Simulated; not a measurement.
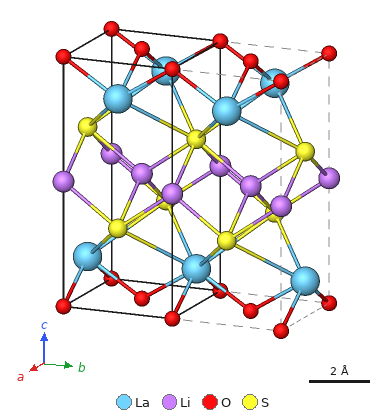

View slightly off an axis, drawn as a ball-and-stick model. The solid frame is a single conventional unit cell within a 1×2×1 block.

- Formula: LiLaSO.
- Symmetry: P4/nmm (No. 129), primitive tetragonal lattice.
- It has 8 atoms to the cell (2 Li, 2 La, 2 S, 2 O).
- The coordination shell of La holds four O and four S (about 2.3 Å to O, 3.3 Å to S). Around each Li lie four S in a tetrahedral arrangement at about 2.4 Å. The coordination shell of O holds four La in a distorted tetrahedral arrangement at about 2.3 Å. Each S atom is coordinated by four La and four Li (about 3.3 Å to La, 2.4 Å to Li).
- With all bonds counted the structure is a three-dimensional framework. Leaving out the bonds to Li, what remains is LaSO layers parallel to (001).

It derives from a structure listed in the Materials Project. The atoms were relaxed in a fixed cell with the program, DFT PBEsol, scalar-relativistic, plane waves, PAW.

The PBEsol relaxation behind this (32 atoms in its input) took 35 s of wall time on 8 threads of Arm Neoverse V1, with a peak memory of 1.7 GiB. The host was shared, and the program was a development build.
